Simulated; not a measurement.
# Al: energy landscapes

This session takes Al and sets out to disturb the structure and relax it again.

Computed with an electronic-structure code (DFT r2SCAN, scalar-relativistic, plane waves, PAW, unless a step's input says otherwise).

2 further runs of the same task are left out: 2 set aside as unsound or not needed.

## (1) Starting point

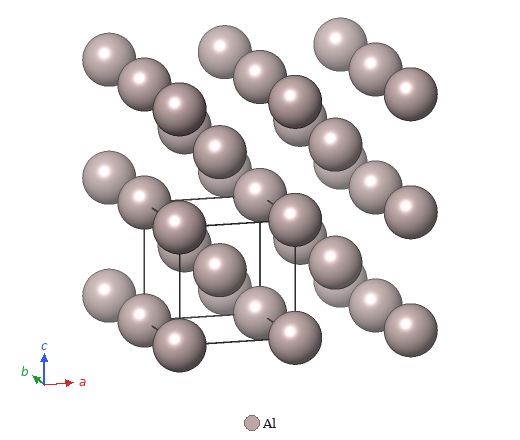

Start, viewed slightly off an axis; aluminium light grey. 2×2×2 cells are drawn. Atoms on the faces are drawn again on the opposite ones.

Coordinates:

```
CELL_PARAMETERS angstrom
0.00000 -3.18874 0.00000
-3.18874 0.00000 0.00000
0.00000 0.00000 -3.18874
ATOMIC_POSITIONS crystal
Al 0.50000 0.50000 0.50000
Al 0.00000 0.00000 0.00000
```

It goes back to an entry of the Materials Project, which need not be the stable form.

It is built from the cell relaxed beforehand with the same method (16.21 Å³/atom).

## (2) The reference cell

The cell is repeated 2 times, 2 atoms in all. The reference gives a free energy of -1080.5903 eV, pressure 0.07 GPa, largest force 0.000 eV/Å and gap on the mesh none (metal). It was computed beforehand with the settings of the runs below.

## (3) The disturbance

Atom 1 moved 0.06 Å. Displacements in the unstrained cell, with the mean shift removed:

| atom | ux (Å) | uy (Å) | uz (Å) |
| --- | --- | --- | --- |
| Al1 | 0.012 | -0.026 | -0.009 |
| Al2 | -0.012 | 0.026 | 0.009 |

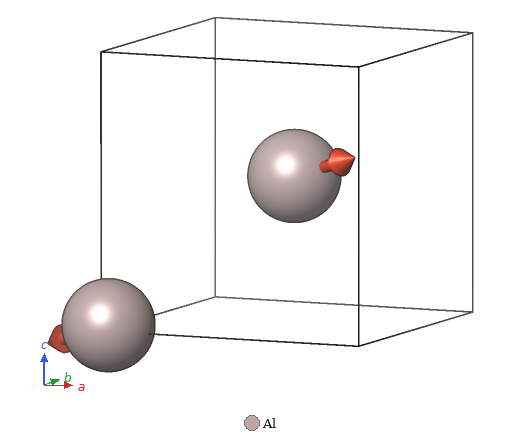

The displacements as arrows, enlarged. Each atom of the cell is drawn once.

## (4) The disturbed cell, one point

input.yaml reads:

```yaml
crystal:
  lattice:
    - [0.0, -3.1887371512, 0.0]
    - [-3.1887371512, 0.0, 0.0]
    - [0.0, 0.0, -3.1887371512]
  atoms:
    - { symbol: Al, position: [0.5081757679, 0.4962227912, 0.5027206811] }
    - { symbol: Al, position: [-0.0081757679, 0.0037772088, -0.0027206811] }
basis:
  ecutwfc: 500
kpoints:
  mp_grid: { grid: [10, 10, 10] }
hamiltonian:
  xc: r2scan
scf:
  occupations: { method: gaussian, width: 0.15 }
output:
  forces: true
  stress: true
  eigenvalues: true
```

Run with:

```console
dft run input.yaml --threads 2 --pin off --max-ram 5120MiB --backend cpu --events-out ev --progress --plain --runs-dir out
```

Output (excerpt; [...] marks lines left out):

```text
Warning: RAYON_NUM_THREADS=2 ignored (pool sized by the plan → 2); use --threads N
[...]
Pseudopotentials: kind: paw
Pseudopotential: Al, paw, valence charge 3, recommended cutoff 500 eV (meta_gga), Al.paw
Functional definition: r2SCAN
[...]
Crystal: 2 atoms, lattice volume = 32.423 Å³
Basis set: ecut = 500 eV, 799 PW (Γ), exchange–correlation on 96×96×96 points (64 copies of the dense FFT grid, shifted against one another)
Bands: 7, of which v1, the nominal top of the filled ones, is band 3 counted from 1 (2 counted from 0)
Symmetry: 2 space group operations
Space group: P-1 (ITA 2), of the structure as read, at distance tolerance 3.2e-5 Å
k-points: 504 of 1000
[...]
SCF iter   1: F=—  HF=-1080.569604 eV  |F-HF|=—  |Δ(HF+E_count)|=         —  Δρ=4.00e-3  dr2=5.83e-3  dr2_τ=8.55e-3  ethr=1.77e-3  ⟨swp⟩=5.0  Hψ=27485  notcnv=0
[...]
SCF iter   6: F=-1080.582175 eV  HF=-1080.582175 eV  |F-HF|=4.61e-10  |Δ(HF+E_count)|=   2.98e-8  Δρ=1.34e-5  dr2=5.74e-8  dr2_τ=7.87e-11  ethr=1.67e-9  ⟨swp⟩=4.7  Hψ=13949  notcnv=0
[...]
SCF converged after 6 iterations
Free energy (F): -1080.582175 eV
[...]
E sigma→0 (E₀):  -1080.574585 eV
Entropy (-TS):   -0.015180 eV (-7.590 meV/atom)
Fermi energy:    8.200800 eV
[...]
--- Forces (eV/Å), atoms counted from 1 ---
  atom   1  Al    -0.10895637     0.23649640     0.07843863
  atom   2  Al     0.10895637    -0.23649640    -0.07843863
[...]
--- Stress (GPa, compression-positive) ---
        0.238149      -0.145728      -0.047762
       -0.145728       0.097562       0.104785
       -0.047762       0.104785       0.256668
  P = ⅓ Tr σ = 0.1975 GPa (1.975 kbar)
--- Band table (eV; the first three rows and the last of 504) ---
  k-point 0: bands = ["-3.8147", "10.2055", "10.2064", "10.2120", "11.1066", "11.1073", "14.8701"]
[...]
```

Run time: 12 s. Hardware: 2 threads of Arm Neoverse N1, shared host; peak memory 0.48 GiB.

## (5) Relaxing from there

input.yaml, as its differences from that of step 4:

```diff
@@ -20 +20,5 @@
   eigenvalues: true
+relax:
+  adjacent_minimum: "off"
+  f_tol: 0.01
+  max_steps: 80
```

Run with:

```console
dft run input.yaml --threads 2 --pin off --max-ram 5120MiB --backend cpu --events-out ev --progress --plain --runs-dir out
```

Output (excerpt; [...] marks lines left out):

```text
Warning: output.stress: scf.convergence.dr2_threshold = 1e-7 eV (the SCF's general default) is looser than the 2e-10 eV advised for a printed stress (1e-10 eV for each atom of the cell: 2). What an SCF threshold leaves in a stress goes as its square root, and in the free energy as the [...]
Warning: RAYON_NUM_THREADS=2 ignored (pool sized by the plan → 2); use --threads N
[...]
Pseudopotentials: kind: paw
Pseudopotential: Al, paw, valence charge 3, recommended cutoff 500 eV (meta_gga), Al.paw
Functional definition: r2SCAN
[...]
Crystal: 2 atoms, lattice volume = 32.423 Å³
Basis set: ecut = 500 eV, 799 PW (Γ), exchange–correlation on 96×96×96 points (64 copies of the dense FFT grid, shifted against one another)
Bands: 7, of which v1, the nominal top of the filled ones, is band 3 counted from 1 (2 counted from 0)
Symmetry: 2 space group operations
Space group: P-1 (ITA 2), of the structure as read, at distance tolerance 3.2e-5 Å
k-points: 504 of 1000
[...]
SCF converged after 2 iterations
Free energy (F): -1080.590272 eV
[...]
E sigma→0 (E₀):  -1080.582523 eV
Entropy (-TS):   -0.015499 eV (-7.749 meV/atom)
Fermi energy:    8.201620 eV
[...]
--- Forces (eV/Å), atoms counted from 1 ---
  atom   1  Al     0.00017401    -0.00032279    -0.00012756
  atom   2  Al    -0.00017401     0.00032279     0.00012756
[...]
--- Stress (GPa, compression-positive) ---
        0.068710       0.000000       0.000000
        0.000000       0.068709      -0.000000
        0.000000      -0.000000       0.068710
  P = ⅓ Tr σ = 0.0687 GPa (0.687 kbar)
--- Band table (eV; the first three rows and the last of 504) ---
  k-point 0: bands = ["-3.8132", "10.2090", "10.2090", "10.2090", "11.1105", "11.1105", "14.8786"]
[...]
--- Relaxed structure (3 steps of the walk, 3 accepted, 0 SCFs on fresh bases) ---
  F+E_penalty+E_count = -1080.59027243 eV   max|allowed force component| = 3.199e-4 eV/Å
  atoms:
    - { symbol: Al, position: [0.4999887415552813, 0.5000060701293758, 0.4999955501493863] }
    - { symbol: Al, position: [1.1258444718697558e-5, -6.070129375703901e-6, 4.449850613747664e-6] }
```

It took 46 s on 2 threads of Arm Neoverse N1, shared host; peak memory 0.51 GiB.

Relaxation path:

| step | energy from step 1 (eV/cell) | largest force component (eV/Å) |
| --- | --- | --- |
| 1 | 0.0000 | 0.2365 |
| 2 | -0.0080 | 0.0273 |
| 3 | -0.0081 | 0.0003 |

Step 1 is the start.

## (6) The undisturbed cell

input.yaml reads:

```yaml
crystal:
  lattice:
    - [-1.5943685756, 1.5943685756, 1.5943685756]
    - [1.5943685756, -1.5943685756, 1.5943685756]
    - [3.1887371512, 3.1887371512, 0.0]
  atoms:
    - { symbol: Al, position: [0.0, 0.0, 0.0] }
    - { symbol: Al, position: [0.5, 0.5, 0.5] }
basis:
  ecutwfc: 500
kpoints:
  mp_grid: { grid: [14, 14, 8] }
hamiltonian:
  xc: r2scan
scf:
  occupations: { method: gaussian, width: 0.15 }
output:
  forces: true
  stress: true
  eigenvalues: true
  write_density: true
  write_potential: true
  elf: true
  volumetric_format: npy
```

Run with:

```console
dft run input.yaml --threads 2 --pin off --max-ram 5120MiB --backend cpu --events-out ev --progress --plain --runs-dir out
```

Output (excerpt; [...] marks lines left out):

```text
Warning: RAYON_NUM_THREADS=2 ignored (pool sized by the plan → 2); use --threads N
[...]
Pseudopotentials: kind: paw
Pseudopotential: Al, paw, valence charge 3, recommended cutoff 500 eV (meta_gga), Al.paw
Functional definition: r2SCAN
[...]
Crystal: 2 atoms, lattice volume = 32.423 Å³
Basis set: ecut = 500 eV, 801 PW (Γ), exchange–correlation on 96×96×144 points (64 copies of the dense FFT grid, shifted against one another)
Bands: 7, of which v1, the nominal top of the filled ones, is band 3 counted from 1 (2 counted from 0)
Symmetry: 16 space group operations
Space group: Im-3m (ITA 229), of the structure as read, at distance tolerance 3.2e-5 Å
k-points: 285 of 1568
[...]
SCF iter   1: F=—  HF=-1080.585755 eV  |F-HF|=—  |Δ(HF+E_count)|=         —  Δρ=4.05e-3  dr2=5.95e-3  dr2_τ=8.52e-3  ethr=1.77e-3  ⟨swp⟩=5.0  Hψ=15745  notcnv=0
[...]
SCF iter   6: F=-1080.598480 eV  HF=-1080.598480 eV  |F-HF|=6.49e-10  |Δ(HF+E_count)|=   8.45e-9  Δρ=1.06e-5  dr2=3.56e-8  dr2_τ=4.91e-11  ethr=1.67e-9  ⟨swp⟩=7.4  Hψ=10660  notcnv=0
[...]
SCF converged after 6 iterations
Free energy (F): -1080.598480 eV
[...]
E sigma→0 (E₀):  -1080.593467 eV
Entropy (-TS):   -0.010026 eV (-5.013 meV/atom)
Fermi energy:    8.219858 eV
[...]
--- Forces (eV/Å), atoms counted from 1 ---
  atom   1  Al     0.00000000     0.00000000     0.00000000
  atom   2  Al     0.00000000     0.00000000    -0.00000000
[...]
--- Stress (GPa, compression-positive) ---
       -0.262298      -0.752482      -0.000000
       -0.752482      -0.262298      -0.000000
        0.000000       0.000000       0.506206
  P = ⅓ Tr σ = -0.0061 GPa (-0.061 kbar)
--- Band table (eV; the first three rows and the last of 285) ---
  k-point 0: bands = ["-3.8129", "3.3827", "4.1474", "16.8808", "17.1484", "18.9437", "20.5703"]
[...]
```

Wall time 9.4 s (2 threads of Arm Neoverse N1, shared host); peak memory 0.45 GiB.

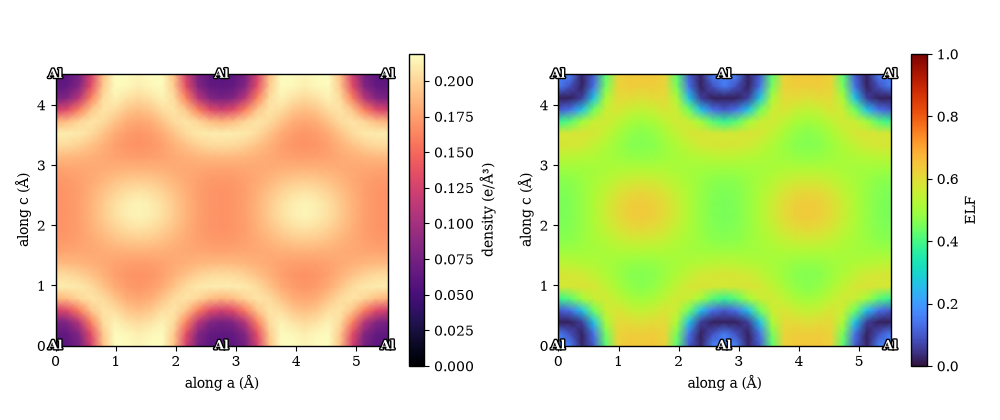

Density (left) and ELF (right) in a lattice plane of the grid's cell (edges 2.76 and 4.51 Å, at 0.000 of the third edge), which holds Al. Only atoms in the plane are labelled. Both are smooth fields of the valence electrons: close to the nuclei they are not physical.

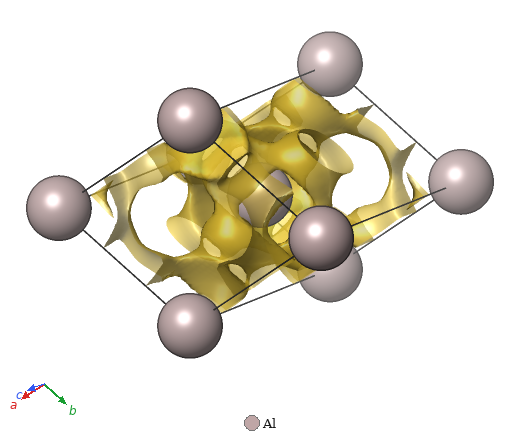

Surface of ELF = 0.58, drawn in one cell.

Outside the cores ELF peaks at 0.64 on the Al–Al line, 1.2 Å from Al.

The cell is repeated 2 times, 2 atoms in all. The reference gives a free energy of -1080.5985 eV, pressure -0.01 GPa, largest force 0.000 eV/Å and gap on the mesh none (metal).

## (7) Breaking the symmetry

All atoms moved at random, sigma 0.25 Å a component. Displacements in the unstrained cell, with the mean shift removed:

| atom | ux (Å) | uy (Å) | uz (Å) |
| --- | --- | --- | --- |
| Al1 | 0.199 | 0.164 | 0.288 |
| Al2 | -0.199 | -0.164 | -0.288 |

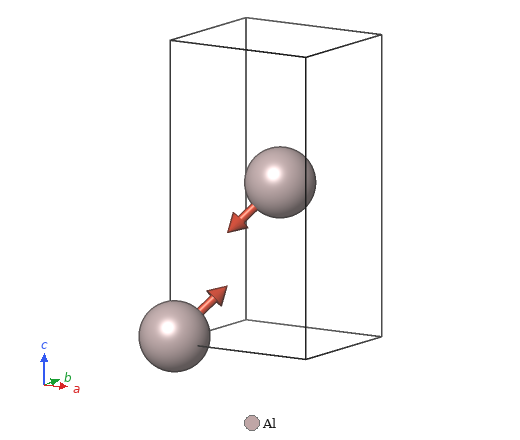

The displacements as arrows, enlarged. Each atom of the cell is drawn once.

## (8) Single point of the disturbed structure

input.yaml, as its differences from that of step 6:

```diff
@@ -6,4 +6,4 @@
   atoms:
-    - { symbol: Al, position: [0.0, 0.0, 0.0] }
-    - { symbol: Al, position: [0.5, 0.5, 0.5] }
+    - { symbol: Al, position: [0.0850530267, 0.0958547826, 0.0569660306] }
+    - { symbol: Al, position: [0.4149469733, 0.4041452174, 0.4430339694] }
 basis:
@@ -20,5 +20 @@
   eigenvalues: true
-  write_density: true
-  write_potential: true
-  elf: true
-  volumetric_format: npy
```

Run with:

```console
dft run input.yaml --threads 2 --pin off --max-ram 5120MiB --backend cpu --events-out ev --progress --plain --runs-dir out
```

Output (excerpt; [...] marks lines left out):

```text
Warning: RAYON_NUM_THREADS=2 ignored (pool sized by the plan → 2); use --threads N
[...]
Pseudopotentials: kind: paw
Pseudopotential: Al, paw, valence charge 3, recommended cutoff 500 eV (meta_gga), Al.paw
Functional definition: r2SCAN
[...]
Crystal: 2 atoms, lattice volume = 32.423 Å³
Basis set: ecut = 500 eV, 801 PW (Γ), exchange–correlation on 96×96×144 points (64 copies of the dense FFT grid, shifted against one another)
Bands: 7, of which v1, the nominal top of the filled ones, is band 3 counted from 1 (2 counted from 0)
Symmetry: 2 space group operations
Space group: P-1 (ITA 2), of the structure as read, at distance tolerance 3.2e-5 Å
k-points: 788 of 1568
[...]
SCF iter   1: F=—  HF=-1078.543493 eV  |F-HF|=—  |Δ(HF+E_count)|=         —  Δρ=4.28e-3  dr2=1.04e-2  dr2_τ=1.62e-2  ethr=1.77e-3  ⟨swp⟩=5.2  Hψ=46541  notcnv=0
[...]
SCF iter   7: F=-1078.550830 eV  HF=-1078.550830 eV  |F-HF|=1.02e-8  |Δ(HF+E_count)|=   1.43e-7  Δρ=1.59e-5  dr2=8.76e-8  dr2_τ=1.49e-10  ethr=1.67e-9  ⟨swp⟩=4.3  Hψ=23292  notcnv=0
[...]
SCF converged after 7 iterations
Free energy (F): -1078.550830 eV
[...]
E sigma→0 (E₀):  -1078.545980 eV
Entropy (-TS):   -0.009700 eV (-4.850 meV/atom)
Fermi energy:    8.038117 eV
[...]
--- Forces (eV/Å), atoms counted from 1 ---
  atom   1  Al    -4.97286019    -5.22023912    -3.97584905
  atom   2  Al     4.97286019     5.22023912     3.97584905
[...]
--- Stress (GPa, compression-positive) ---
       24.529488      24.300107      22.773970
       24.300107      27.210112      23.827965
       22.773965      23.827959      17.051196
  P = ⅓ Tr σ = 22.9303 GPa (229.303 kbar)
--- Band table (eV; the first three rows and the last of 788) ---
  k-point 0: bands = ["-4.2651", "3.7442", "4.0119", "16.3471", "16.4363", "17.5163", "18.2392"]
[...]
```

It took 21 s on 2 threads of Arm Neoverse N1, shared host; peak memory 0.59 GiB.

(Continued in part 2 of 2.)
